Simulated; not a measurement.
# Ti_Al (−1) in a 80-atom cell of Al2O3 (R-3c)

Aim: the structure, spin and electronic states of Ti_Al in Al2O3 (R-3c) with charge −1. The model is a cell of 80 host atoms with 1 Al taken out and 1 Ti put in.

Main program and level: unnamed code; plane-wave PAW DFT, PBEsol; relaxation and single points of a defect supercell at fixed charge in a uniform background.

## Step 1: The structure

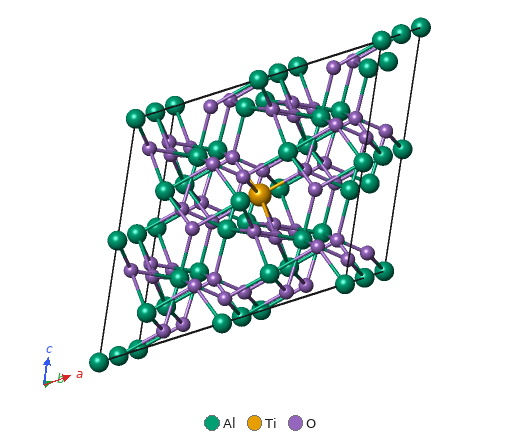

The starting structure, seen slightly off an axis (aluminium teal, titanium orange, oxygen purple). Bonds to atoms that aren't drawn are left out. Some periodic images of atoms are drawn too.

The cell holds 80 atoms: 31 Al, 1 Ti and 48 O. Its edges and angles: a = 10.278 Å, b = 10.278 Å, c = 10.278 Å, α = 55.3°, β = 55.3°, γ = 55.3°. It derives from Al2O3 (space group R-3c). Nearest the centre at fractional (0.426, 0.426, 0.426): Ti2 at 0.00 Å, O49 at 1.86 Å, O20 at 1.86 Å, O26 at 1.86 Å, O47 at 1.97 Å, O25 at 1.97 Å, O18 at 1.97 Å, Al1 at 2.66 Å. The cell carries charge −1.

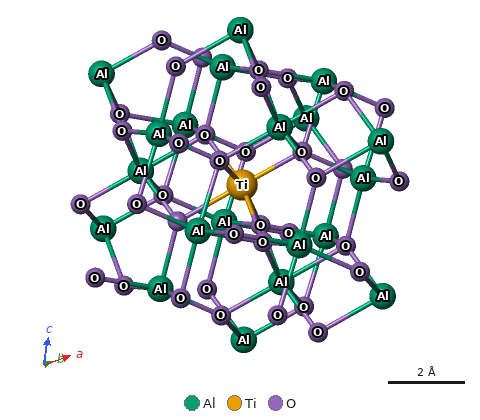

The atoms within 5 Å of the centre.

Structure file:

```xyz
80
Lattice="4.7733 2.7559 8.6752 -4.7733 2.7559 8.6752 0.0000 -5.5117 8.6752" Properties=species:S:1:pos:R:3 pbc="T T T"
Al    0.0000    0.0000    8.4317
Ti    0.0000    0.0000   11.0876
Al    0.0000    0.0000    1.9253
Al    0.0000    0.0000    4.5811
O     0.9268   -1.3779    5.4220
O     1.6567    0.1137    7.5908
O    -1.6567   -0.1137    5.4220
O     0.7299    1.4916    5.4220
O    -0.7299   -1.4916    7.5908
O    -0.9268    1.3779    7.5908
Al    0.0000   -2.7559   12.7694
Al    0.0000   -2.7559   15.4252
Al    0.0000   -2.7559    6.2629
Al    0.0000   -2.7559    8.9188
O     0.9268   -4.1338    9.7597
O     1.6567   -2.6422   11.9285
O    -1.6567   -2.8696    9.7597
O     0.7299   -1.2642    9.7597
O    -0.7299   -4.2475   11.9285
O    -0.9268   -1.3779   11.9285
Al   -2.3867    1.3779   12.7694
Al   -2.3867    1.3779   15.4252
Al   -2.3867    1.3779    6.2629
Al   -2.3867    1.3779    8.9188
O    -1.4598    0.0000    9.7597
O    -0.7299    1.4916   11.9285
O    -4.0434    1.2642    9.7597
O    -1.6567    2.8696    9.7597
O    -3.1166   -0.1137   11.9285
O    -3.3135    2.7559   11.9285
Al   -2.3867   -1.3779   17.1070
Al   -2.3867   -1.3779   19.7628
Al   -2.3867   -1.3779   10.6005
Al   -2.3867   -1.3779   13.2564
O    -1.4598   -2.7559   14.0973
O    -0.7299   -1.2642   16.2661
O    -4.0434   -1.4916   14.0973
O    -1.6567    0.1137   14.0973
O    -3.1166   -2.8696   16.2661
O    -3.3135    0.0000   16.2661
Al    2.3867    1.3779   12.7694
Al    2.3867    1.3779   15.4252
Al    2.3867    1.3779    6.2629
Al    2.3867    1.3779    8.9188
O     3.3135    0.0000    9.7597
O     4.0434    1.4916   11.9285
O     0.7299    1.2642    9.7597
O     3.1166    2.8696    9.7597
O     1.6567   -0.1137   11.9285
O     1.4598    2.7559   11.9285
Al    2.3867   -1.3779   17.1070
Al    2.3867   -1.3779   19.7628
Al    2.3867   -1.3779   10.6005
Al    2.3867   -1.3779   13.2564
O     3.3135   -2.7559   14.0973
O     4.0434   -1.2642   16.2661
O     0.7299   -1.4916   14.0973
O     3.1166    0.1137   14.0973
O     1.6567   -2.8696   16.2661
O     1.4598    0.0000   16.2661
Al    0.0000    2.7559   17.1070
Al    0.0000    2.7559   19.7628
Al    0.0000    2.7559   10.6005
Al    0.0000    2.7559   13.2564
O     0.9268    1.3779   14.0973
O     1.6567    2.8696   16.2661
O    -1.6567    2.6422   14.0973
O     0.7299    4.2475   14.0973
O    -0.7299    1.2642   16.2661
O    -0.9268    4.1338   16.2661
Al    0.0000    0.0000   21.4446
Al    0.0000    0.0000   24.1004
Al    0.0000    0.0000   14.9382
Al    0.0000    0.0000   17.5940
O     0.9268   -1.3779   18.4349
O     1.6567    0.1137   20.6037
O    -1.6567   -0.1137   18.4349
O     0.7299    1.4916   18.4349
O    -0.7299   -1.4916   20.6037
O    -0.9268    1.3779   20.6037
```

Screening for the image-charge correction: ε∞ = (3.29, 3.29, 3.26), ε0 = (9.66, 9.66, 11.75), from a response run on this crystal (DFPT, PBEsol) at that run's own cell.

The cell's shortest repeat is 9.5 Å.

## Step 2: Geometry, PBEsol

Random displacements of about 0.05 Å break the site symmetry at the start, so that the relaxation can reach a distorted minimum if there is one. Forces are taken at one point at (¼, ¼, ¼). The cell holds 1 electron more than the neutral one, with a uniform background that keeps it neutral on the whole.

File qm1.relax/input.yaml:

```yaml
crystal:
  lattice:
    - [2.38665266, 1.37793456, 4.33762254]
    - [-2.38665266, 1.37793456, 4.33762254]
    - [0.0, -2.75586912, 4.33762254]
  atoms:
    - { symbol: Al, position: [0.6479532, 0.6479532, 0.6479532] }
    - { symbol: Al, position: [0.8520468, 0.8520468, 0.8520468] }
    - { symbol: Al, position: [0.1479532, 0.1479532, 0.1479532] }
    - { symbol: Al, position: [0.3520468, 0.3520468, 0.3520468] }
    - { symbol: O, position: [0.44416831, 0.05583169, 0.75] }
    - { symbol: O, position: [0.94416831, 0.25, 0.55583169] }
    - { symbol: O, position: [0.05583169, 0.75, 0.44416831] }
    - { symbol: O, position: [0.75, 0.44416831, 0.05583169] }
    - { symbol: O, position: [0.25, 0.55583169, 0.94416831] }
    - { symbol: O, position: [0.55583169, 0.94416831, 0.25] }
  supercell: [2, 2, 2]
  defects: [{ substitution: { at: 1, symbol: Ti } }]
total_charge: -1
basis:
  ecutwfc: 420
  xc_grid: 2
hamiltonian:
  xc: pbesol
  pseudopotentials: { kind: paw, paw: { folder: soft_1 }, xc_functional: pbe }
kpoints:
  mp_grid: { grid: [1, 1, 1], shift: [0.25, 0.25, 0.25] }
scf:
  occupations: { method: fixed }
  max_iter: 80
output:
  forces: true
  charged_corrections: { epsilon: [3.29, 3.29, 3.26], static_epsilon: [9.66, 9.66, 11.75] }
relax:
  f_tol: 0.02
  max_steps: 80
  random_displacement: { amplitude: 0.05, seed: 427 }
checkpoint:
  write: "../qm1.relax.run"
  compress: false
  write_wavefunctions: true
  write_every: 100000
```

Launch:

```
> dft run input.yaml --threads 4 --pin off --max-ram 7536MiB --backend cpu --events-out ev --progress --plain --runs-dir out
```

Numbers of over 12 decimals in the logs are rounded to 6 here.

What it wrote:

```text
[... repeated set-up lines and file paths are left out, and long positions are rounded to six places ...]
Engine: dft, x86_64-unknown-linux-gnu
Pseudopotentials: kind: paw
Pseudopotential: Al, paw, valence charge 3, recommended cutoff 420 eV (normal), soft_1/Al.paw
Pseudopotential: Ti, paw, valence charge 12, recommended cutoff 420 eV (normal), soft_1/Ti.paw
Pseudopotential: O, paw, valence charge 6, recommended cutoff 420 eV (normal), soft_1/O.paw
Functional definition: PBEsol
  exchange = pbesol_x
  correlation = pbesol_c
Crystal: 80 atoms, lattice volume = 684.717 Å³
Basis set: ecut = 420 eV, 13355 PW (Γ), exchange–correlation on 144×144×144 points (8 copies of the dense FFT grid, shifted against one another)
Bands: 277, of which v1, the nominal top of the filled ones, is band 197 counted from 1 (196 counted from 0)
Symmetry: 1 space group operations
k-points: 1
Non-local potential: Al, projectors of the file, l = 0: 2, l = 1: 2, l = 2: 1
Non-local potential: Ti, projectors of the file, l = 0: 3, l = 1: 2, l = 2: 3, l = 3: 1
Non-local potential: O, projectors of the file, l = 0: 2, l = 1: 2, l = 2: 1
PAW form: soft (Blöchl's): semilocal exchange-correlation on the pseudo side does not see the compensation charge
PAW frozen core: Al, regenerated for the run's functional, and the local potential with it (the file was generated under x = pbe(κ = 0.804, μ = 0.219515), c = pbe(β = 0.066725))
PAW frozen core: Ti, regenerated for the run's functional, and the local potential with it (the file was generated under x = pbe(κ = 0.804, μ = 0.219515), c = pbe(β = 0.066725))
PAW frozen core: O, regenerated for the run's functional, and the local potential with it (the file was generated under x = pbe(κ = 0.804, μ = 0.219515), c = pbe(β = 0.066725))
PAW one-centre angular grid: Al, 110 points (default); XC on 64 Gauss nodes
PAW one-centre angular grid: Ti, 590 points (default); XC on 64 Gauss nodes
PAW one-centre angular grid: O, 110 points (default); XC on 64 Gauss nodes
Initial density: superposition of atomic densities (chi_scale 0.1, normalization cell, long waves kept (reshape's long-wave potential 0.36 eV rms))
Initial wavefunctions: pseudopotential atomic-orbital guess
Functional: x = pbesol(κ = 0.804, μ = 0.123457), c = pbesol(β = 0.046)
SCF iter   1: F=—  HF=-45795.475730 eV  |F-HF|=—  |Δ(HF+E_count)|=         —  Δρ=1.21e-1  dr2=1.28e2  ethr=3.10e-3  ⟨swp⟩=4.0  Hψ=827  notcnv=0  defer=76
preconditioner: auto → Resta (q_TF=auto, 2.488 Å⁻¹)  ε∞=3.5  [insulator: Δε(μ)=0.039 eV  Ē_g=17.760 eV  n_scr=174 (ndim 8)  ℏωp=27.9 eV  f_vac=0.000  ε∞_Penn≈3.5]
SCF iter   2: F=—  HF=-45766.959788 eV  |F-HF|=—  |Δ(HF+E_count)|=    2.85e1  Δρ=5.80e-2  dr2=2.40e1  ethr=3.10e-3  ⟨swp⟩=4.0  Hψ=493  notcnv=0  defer=78
SCF iter   3: F=—  HF=-45765.730142 eV  |F-HF|=—  |Δ(HF+E_count)|=    1.23e0  Δρ=4.35e-2  dr2=1.46e1  ethr=3.10e-3  ⟨swp⟩=4.0  Hψ=492  notcnv=0  defer=77
SCF iter   4: F=—  HF=-45763.638758 eV  |F-HF|=—  |Δ(HF+E_count)|=    2.09e0  Δρ=3.03e-2  dr2=5.81e0  ethr=3.10e-3  ⟨swp⟩=3.0  Hψ=488  notcnv=0  defer=75
SCF iter   5: F=—  HF=-45762.959565 eV  |F-HF|=—  |Δ(HF+E_count)|=   6.79e-1  Δρ=2.34e-2  dr2=1.64e0  ethr=1.47e-3  ⟨swp⟩=2.0  Hψ=483  notcnv=0  defer=78
SCF iter   6: F=—  HF=-45762.973138 eV  |F-HF|=—  |Δ(HF+E_count)|=   1.36e-2  Δρ=2.58e-2  dr2=1.11e1  ethr=4.16e-4  ⟨swp⟩=2.0  Hψ=485  notcnv=0  defer=78  recentre
SCF iter   7: F=—  HF=-45762.994198 eV  |F-HF|=—  |Δ(HF+E_count)|=   2.11e-2  Δρ=1.74e-2  dr2=3.09e0  ethr=4.16e-4  ⟨swp⟩=4.0  Hψ=405  notcnv=0  defer=78
SCF iter   8: F=—  HF=-45762.804262 eV  |F-HF|=—  |Δ(HF+E_count)|=   1.90e-1  Δρ=2.26e-2  dr2=2.67e0  ethr=4.16e-4  ⟨swp⟩=3.0  Hψ=290  notcnv=0  defer=77
SCF iter   9: F=—  HF=-45762.653434 eV  |F-HF|=—  |Δ(HF+E_count)|=   1.51e-1  Δρ=1.52e-2  dr2=6.73e-1  ethr=4.16e-4  ⟨swp⟩=3.0  Hψ=207  notcnv=0  defer=76
SCF iter  10: F=—  HF=-45762.822561 eV  |F-HF|=—  |Δ(HF+E_count)|=   1.69e-1  Δρ=2.27e-2  dr2=2.81e0  ethr=1.71e-4  ⟨swp⟩=3.0  Hψ=484  notcnv=0  defer=76  recentre
[...]
SCF iter  71: F=—  HF=-45762.609366 eV  |F-HF|=—  |Δ(HF+E_count)|=   2.26e-4  Δρ=6.43e-3  dr2=2.49e-1  ethr=3.41e-5  ⟨swp⟩=1.0  Hψ=201  notcnv=0  defer=76
SCF iter  72: F=—  HF=-45762.609013 eV  |F-HF|=—  |Δ(HF+E_count)|=   3.53e-4  Δρ=6.23e-3  dr2=2.18e-1  ethr=3.41e-5  ⟨swp⟩=1.0  Hψ=201  notcnv=0  defer=76
SCF iter  73: F=—  HF=-45762.608727 eV  |F-HF|=—  |Δ(HF+E_count)|=   2.86e-4  Δρ=8.54e-3  dr2=2.34e-1  ethr=3.41e-5  ⟨swp⟩=1.0  Hψ=201  notcnv=0  defer=76
SCF iter  74: F=—  HF=-45762.608901 eV  |F-HF|=—  |Δ(HF+E_count)|=   1.74e-4  Δρ=6.22e-3  dr2=2.16e-1  ethr=3.41e-5  ⟨swp⟩=1.0  Hψ=201  notcnv=0  defer=76
SCF iter  75: F=—  HF=-45762.608877 eV  |F-HF|=—  |Δ(HF+E_count)|=   2.41e-5  Δρ=6.83e-3  dr2=2.63e-1  ethr=3.41e-5  ⟨swp⟩=1.0  Hψ=201  notcnv=0  defer=76
SCF iter  76: F=—  HF=-45762.608793 eV  |F-HF|=—  |Δ(HF+E_count)|=   8.47e-5  Δρ=6.28e-3  dr2=2.33e-1  ethr=3.41e-5  ⟨swp⟩=1.0  Hψ=201  notcnv=0  defer=76
SCF iter  77: F=—  HF=-45762.608823 eV  |F-HF|=—  |Δ(HF+E_count)|=   3.05e-5  Δρ=6.44e-3  dr2=2.49e-1  ethr=3.41e-5  ⟨swp⟩=1.0  Hψ=201  notcnv=0  defer=76
SCF iter  78: F=—  HF=-45762.610181 eV  |F-HF|=—  |Δ(HF+E_count)|=   1.36e-3  Δρ=1.88e-2  dr2=1.81e0  ethr=3.41e-5  ⟨swp⟩=1.0  Hψ=482  notcnv=0  recentre
SCF iter  79: F=—  HF=-45762.609373 eV  |F-HF|=—  |Δ(HF+E_count)|=   8.07e-4  Δρ=6.39e-3  dr2=2.45e-1  ethr=3.41e-5  ⟨swp⟩=1.0  Hψ=482  notcnv=0
SCF iter  80: F=—  HF=-45762.609149 eV  |F-HF|=—  |Δ(HF+E_count)|=   2.24e-4  Δρ=6.26e-3  dr2=2.29e-1  ethr=3.41e-5  ⟨swp⟩=1.0  Hψ=482  notcnv=0
Error: did not converge after 80 iterations: dr2 = 2.29e-1 (threshold 1.00e-5), under the density mixer `msr1`, which `scf.mixing.algorithm: auto` chose by the deck's other keys (type `scf.mixing.algorithm: msr1` to keep it); [...]
```

Run time: 26 s. Hardware: 4 threads of AMD EPYC 7R13 (Zen 3), shared host; peak memory 1.3 GiB.

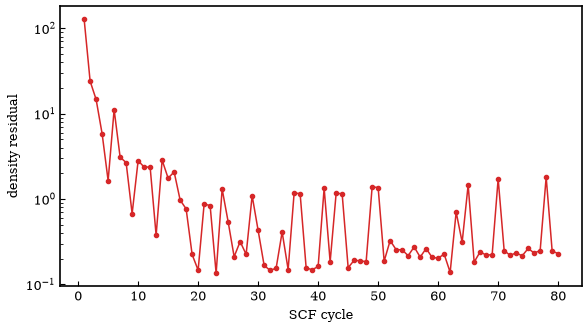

Residual by cycle in this run.

The run stopped without converging, so none of its numbers is a property of the system.

After 80 cycles the residual stands at 0.23, against 1.3 at cycle 41 and a least value of 0.13. The cap of 80 cycles in the input ended the loop.

The program's message: “Error: did not converge after 80 iterations: dr2 = 2.29e-1 (threshold 1.00e-5), under the density mixer `msr1`, which `scf.mixing.algorithm: auto` chose by the deck's other keys (type `scf.mixing.algo …”

[end of part 1 of 2]

[Logs are printed without paths, hosts, clocks, repeated set-up lines and the standing remarks that a program may print on its own settings, such as how far it seeks lower states.]

[Hosts, paths, dates, database ids (printed as entryN), source tags and the programs' standing remarks are cut or masked in the printed files.]

[A defect's name tells the site on which it was built; relaxed atoms can leave that site.]

[For some hosts the program warned that the k-mesh of the response run may be too coarse for force constants and the static dielectric constant; such warnings are not shown here.]
